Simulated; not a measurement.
# V_Zn in ZnO (P6_3mc): charge-transition levels and formation energies, part 2 of 2

Wanted: the transition levels of a vacancy in ZnO (P6_3mc), from a cell of 72 host atoms with 1 Zn taken out.

Place-levels on r2SCAN runs: charge-transition levels and formation energies with image-charge correction and potential alignment at the atomic sites; PAW set soft_1.

So far: The structure; Charge states; place-levels, r2SCAN.

## 3. place-levels, r2SCAN (continued)

Levels between the charges placed, in eV above the valence top:

|  | gap (eV) | (+1/0) | (0/−1) | (−1/−2) |
| --- | --- | --- | --- | --- |
| r2SCAN | 1.36 | 0.00 | 0.15 | 0.63 |

Corrections by state:

| charge | moment (μB) | image terms and alignment (eV) | band filling (eV) | ε used | over the lowest of its charge, as the program ranks them, band filling apart (eV) |
| --- | --- | --- | --- | --- | --- |
| +1 | 1.0 | -0.342 | -0.196 | principal values (10.07, 10.07, 10.93) | 0.000 |
| 0 | 2.0 | 0.000 | - | - | 0.000 |
| −1 | 1.0 | 0.570 | - | principal values (10.07, 10.07, 10.93) | 0.000 |
| −2 | 0.0 | 1.434 | - | principal values (10.07, 10.07, 10.93) | 0.000 |
| 0 | 0.0 | 0.000 | - | - | 0.025 |

The charged structures listed were also run neutral, and place-levels reads from each pair, by the potential or the spins, how wide the charge is by which they differ; that can be the carrier of either run.

| charge | rms radius (Å) | spread where it is widest against the cell (Å) | wide from (Å) | reading |
| --- | --- | --- | --- | --- |
| +1 | 2.5 | 1.54 | 1.41 | wide |
| −1 | 4.9 | 2.75 | 1.41 | wide |
| −2 | 4.1 | 2.39 | 1.41 | wide |

The neutral runs of these pairs need not share the spin of the lowest neutral state, and very wide values only mean spread over the cell.

From the program's caveats on the states, each cut to its opening words:

- charge +1 (1 μB): it parts from the run at its places by a charge that spreads by about 1.5 Å along one vector (1.4 Å or more is wide), by the spins about the atoms, where the [...]
- charge +1 (1 μB): a band-filling correction moves a carrier to the host's band edge, which changes its energy by -0.196 eV
- charge +1 (1 μB): its displacements don't fall off away from the defect: farther atoms stand 0.028 Å off the host's places
- charge +1 (1 μB), 0 (2 μB), −1 (1 μB): flagged: stability check not made
- charge 0 (2 μB): its displacements don't fall off away from the defect: farther atoms stand 0.029 Å off the host's places
- charge −1 (1 μB): it parts from the run at its places by a charge that spreads by about 2.7 Å along one vector (1.4 Å or more is wide), by its potential at epsilon [5.3, 5.3, [...]
- charge −2: it parts from the run at its places by a charge that spreads by about 2.4 Å along one vector (1.4 Å or more is wide), by its potential at epsilon [5.3, 5.3, [...]
- charge −2: its alignment with the host at atomic sites is doubtful: the mean over the far sites moves by +0.0616 eV from their farther parts to their nearer, more than [...]

The host's formation energy from the elements is -1.584 eV per atom at this strain; it sets how far the chemical potentials can move.

Limit set by the element alone; other compounds of these elements are not counted. Chemical potentials from the elements' reference states: O 0.00 eV, Zn -3.17 eV. Formation energy by charge state (O-rich; gap 1.36 eV):

| charge | at valence top (eV) | at conduction bottom (eV) | correction included (eV) |
| --- | --- | --- | --- |
| +1 | 2.43 | 3.79 | -0.54 |
| 0 | 2.43 | 2.43 | 0.00 |
| −1 | 2.58 | 1.22 | 0.57 |
| −2 | 3.21 | 0.48 | 1.43 |

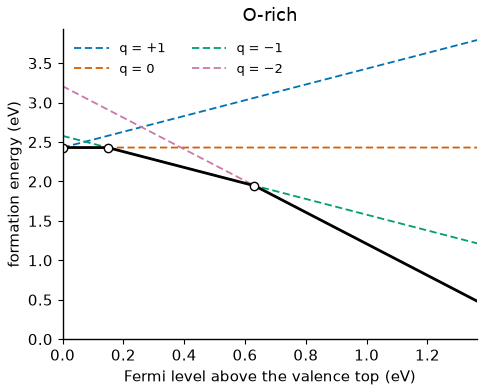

Formation energy against Fermi level; the thick line follows the lowest charge state and circles mark the transition levels.

Limit set by the element alone; other compounds of these elements are not counted. Chemical potentials from the elements' reference states: Zn 0.00 eV, O -3.17 eV. Formation energies (Zn-rich), with the Fermi level at the valence top and at the conduction bottom (gap 1.36 eV):

| charge | at valence top (eV) | at conduction bottom (eV) | correction included (eV) |
| --- | --- | --- | --- |
| +1 | 5.60 | 6.96 | -0.54 |
| 0 | 5.60 | 5.60 | 0.00 |
| −1 | 5.75 | 4.38 | 0.57 |
| −2 | 6.38 | 3.65 | 1.43 |

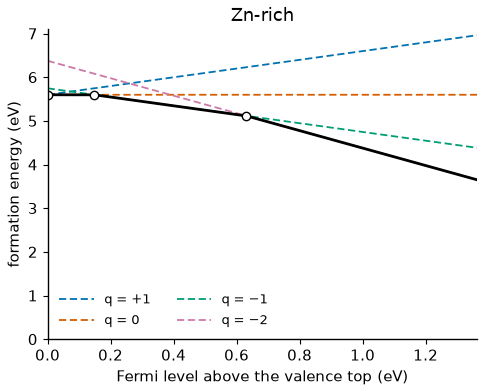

Formation energy against Fermi level; the thick line follows the lowest charge state and circles mark the transition levels.

Charge transition levels, in eV, zero at the valence-band top of the host:

|  | conduction bottom | valence top |
| --- | --- | --- |
| V_Zn | 1.36 | 0.00 |

|  | level | energy (eV) |
| --- | --- | --- |
| V_Zn | (+1/0) | 0.00 |
| V_Zn | (0/−1) | 0.15 |
| V_Zn | (−1/−2) | 0.63 |

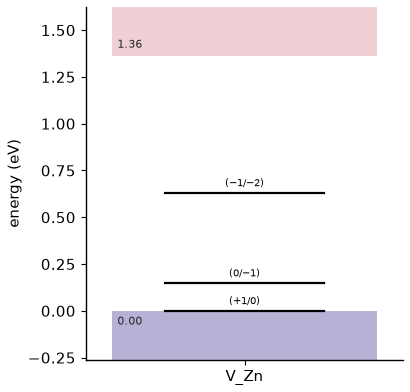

Charge transition levels. Shaded: valence and conduction bands.

## 4. Effect of the sampling

The relaxations' own energies give the levels at their sampling, for comparison.

Input file levels.relax_mesh.yaml:

```yaml
host:
  run: host.relax.run
states: [qm2.relax.run, qm1_M1.relax.run, q0.relax.run, qp1_M1.relax.run, q0_M2.relax.run]
chemical_potentials:
  Zn:
    energy: -3325.676395
    dataset: "<sha256 of the dataset>"
```

The run is started by

```bash
dft place-levels levels.relax_mesh.yaml -- --threads 4 --pin off --max-ram 15073MiB
```

The program printed:

```text
(+1/0) 0.002 eV beneath the valence edge (-0.292 eV without the band-filling correction), in the valence band
(0/-1) 0.112 eV above the valence edge, 1.257 eV under the conduction edge
(-1/-2) 0.591 eV above the valence edge, 0.778 eV under the conduction edge
formation energy of charge +1: +5.705 eV with the Fermi level at the valence edge
formation energy of charge 0: +5.703 eV with the Fermi level at the valence edge
formation energy of charge -1: +5.815 eV with the Fermi level at the valence edge
formation energy of charge -2: +6.406 eV with the Fermi level at the valence edge
  edges by r2scan, gap 1.368 eV; the host is sampled to repeats of 13.82 Å
[... the lines on each state left out ...]
```

Run time: 0.15 s. Hardware: 4 threads of Arm Neoverse V2, shared host.

Levels between neighbouring charges, in eV above the valence top:

|  | gap (eV) | (+1/0) | (0/−1) | (−1/−2) |
| --- | --- | --- | --- | --- |
| one point at (¼, ¼, ¼) | 1.37 | 0.00 | 0.11 | 0.59 |
| a 2×2×2 shifted mesh | 1.36 | 0.00 | 0.15 | 0.63 |

Going from one point at (¼, ¼, ¼) to a 2×2×2 shifted mesh moves the levels that carry no band-filling term by up to 0.04 eV and formation energies against the elements by up to 0.11 eV; band-filling terms, which differ between samplings, are in these energies.

## 5. Results

```
gap of the host                                                          : 1.36 eV (r2SCAN)
level (plus 1/0)                                                         : 0.00 eV above the valence top (-0.20 eV above the valence top without the band-filling term)
level (0/minus 1)                                                        : 0.15 eV above the valence top
level (minus 1/minus 2)                                                  : 0.63 eV above the valence top
lowest of the charges placed, just above the valence top (0.02 eV)       : 0
lowest of the charges placed, just below the conduction bottom (0.02 eV) : −2
lowest formation energy at mid-gap of the charges run, O-rich            : 1.85 eV
lowest formation energy at mid-gap of the charges run, Zn-rich           : 5.01 eV
```

**Reading.** Of the charges placed (−2, −1, 0 and +1), the lowest changes at 0.15 eV (0/−1) and 0.63 eV (−1/−2) above the valence top, in a gap of 1.36 eV. (0/−1) and (−1/−2) lie nearer to a band edge than the share of the finite-size correction in them (0.57 and 0.86 eV), and that correction holds for a localised charge alone. (0/−1) lies 0.15 eV from a band edge, less than the doubt on such levels. Charges below −2 were not placed, so these runs say nothing of levels that involve them. States placed: +1 at 1 μB; 0 at 2 μB and 0 μB; −1 at 1 μB; −2 at 0 μB. Other spin states or structures, where not listed, weren't placed. The program finds carriers beyond a band edge of the host and adds a band-filling term at charge +1 (-0.20 eV); steps to such a charge show no bound level, and a defect level inside a band would be read the same way. Going from one point at (¼, ¼, ¼) to a 2×2×2 shifted mesh moves the levels that carry no band-filling term by up to 0.04 eV and formation energies against the elements by up to 0.11 eV; band-filling terms, which differ between samplings, are in these energies. The program doubts the alignment of potentials for at least one state, a sign that the cell is small. Keep in mind: r2SCAN makes the gap too small and tends to spread out bound carriers; where a gas molecule sets a chemical potential or the host's formation energy, its binding is uncorrected; force components of up to 0.12 eV/Å remain in a run at the final settings.

[Logs are printed without paths, hosts, clocks, repeated set-up lines and the standing remarks that a program may print on its own settings, such as how far it seeks lower states.]

[Hosts, paths, dates, database ids (printed as entryN), source tags and the programs' standing remarks are cut or masked in the printed files.]

[Where a table of states has a column of steps, it counts the stored structures, which are thinned; the runs took as many ionic steps or more.]

[A defect's name tells the site on which it was built; relaxed atoms can leave that site.]

[For some hosts the program warned that the k-mesh of the response run may be too coarse for force constants and the static dielectric constant; such warnings are not shown here.]
